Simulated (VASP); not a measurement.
# Bands of BaPbO₃ along high-symmetry lines, by element

BaPbO₃ in the orthorhombic space group Imma, with a = 6.083 Å, b = 8.604 Å and c = 6.183 Å. Calculated in VASP with the rev-vdW-DF2 functional (5 × 5 × 5 k-points). The size of the dots shows how much of each state lies on each element, as shares of the weight projected on atoms.

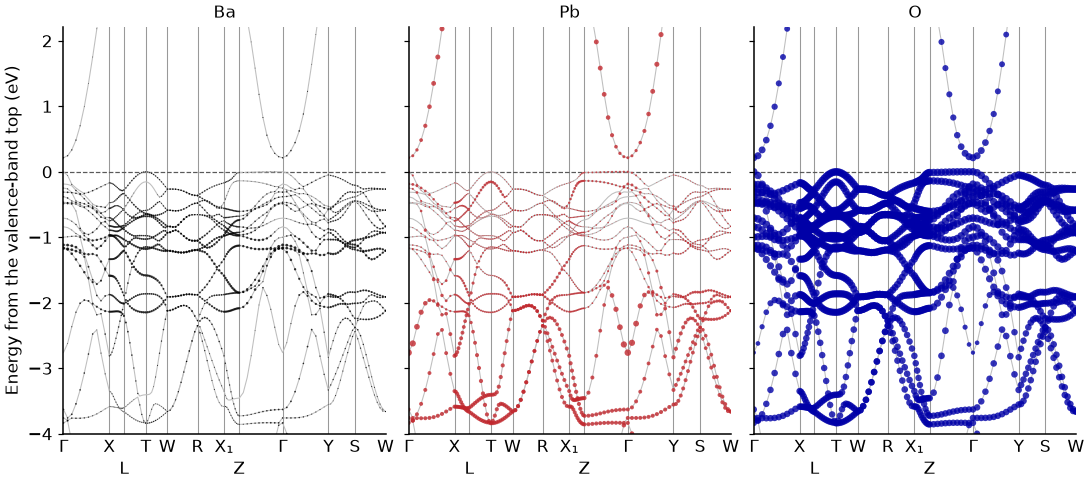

At the valence-band top, at Γ, 92 % of the weight lies on O and 8 % on Pb. At the conduction-band bottom, at Γ, 82 % of the weight lies on O, 14 % on Pb and 4 % on Ba. Both band edges lie at Γ on this path. The smallest gap on the path, 0.21 eV, is a vertical one to within 0.01 eV. Another maximum, at T, lies only 1 meV lower. No spin–orbit coupling is included, which for Pb changes the bands noticeably.

Cost of the run (VASP, SCF and bands, rev-vdW-DF2, BaPbO3, 10 atoms, k-mesh 5×5×5, cutoff 520 eV): 6.1 min of wall time on 8 MPI ranks of Intel Xeon Platinum 8488C (Sapphire Rapids), shared host.
